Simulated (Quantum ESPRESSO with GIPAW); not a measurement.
# KHCO₃: ¹³C shift tensor and powder pattern

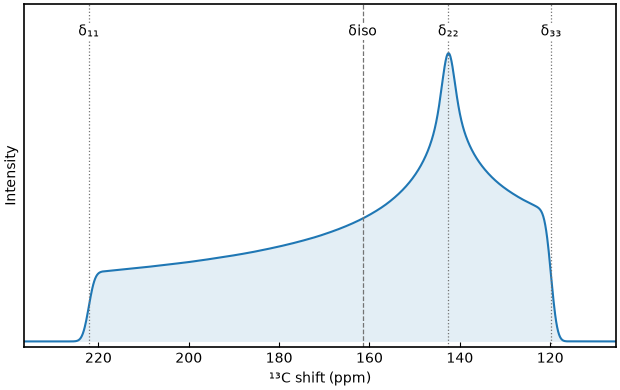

Kalicinite (KHCO₃), monoclinic, space group P2₁/c (No. 14). The magnetic shielding tensors come from a GIPAW calculation (PBEsol, Quantum ESPRESSO), after the atoms had been relaxed with PBEsol-D3(BJ) in the given cell. Shifts (zero: tetramethylsilane) follow from the shieldings by a line fitted to 5 measured values of other solids, which scatter about it by 0.8 ppm. The plot shows what the C site would give in a powder that doesn't spin, from the shielding tensor alone; couplings to other nuclei are left out, and 2.6 ppm of broadening is added.

Each C atom has three O at 1.26 to 1.35 Å. The pattern's two ends give δ₁₁ = 222.1 ppm and δ₃₃ = 119.8 ppm, its peak δ₂₂ = 142.5 ppm. The span is 102.3 ppm; the mean of the three, 161.5 ppm, is where the line stands under fast magic-angle spinning. The most shielded direction (δ₃₃) stands at right angles to the plane of the three O neighbours.

Measured cost of this study's runs, whether or not they are used above (PBEsol, KHCO3, 24 atoms, k-mesh 4×3×1, cutoff 55 Ry), all on 8 MPI ranks of Intel Xeon 6975P-C (Granite Rapids), shared host:

| program | run | wall time |
| --- | --- | --- |
| Quantum ESPRESSO's pw.x | SCF | 54 s |
| Quantum ESPRESSO's gipaw.x | NMR shieldings | 5.3 min |

Each time is that of one step. Some steps read the files of earlier runs, which need not all be listed here.

[This study's Quantum ESPRESSO runs used a patched development version (8.0dev).]
